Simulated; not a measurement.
# Structure of Tl

Tl (space group P6₃/mmc, No. 194), a = 3.464 Å and c = 5.507 Å. Cell and atoms were relaxed with PBEsol.

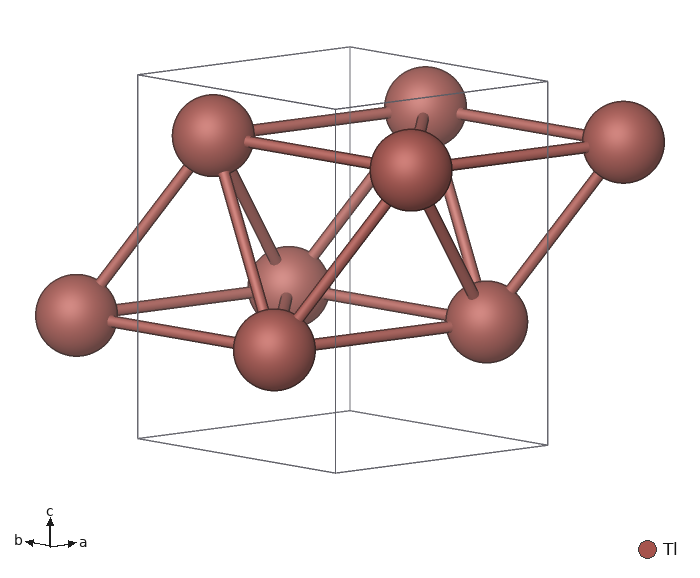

Thin lines mark the conventional cell.

Each Tl has twelve Tl neighbours, 3.40–3.46 Å away, at the corners of an anticuboctahedron.

With 2 formula units in a cell of 57.2 Å³ the density is 11.86 g/cm³.

The run (cell relaxation, PBEsol, Tl, 2 atoms, k-mesh 18×18×10, cutoff 843.6 eV) took 49 s on 4 threads of Intel Xeon at 2.50GHz (Skylake/Cascade Lake), shared host.
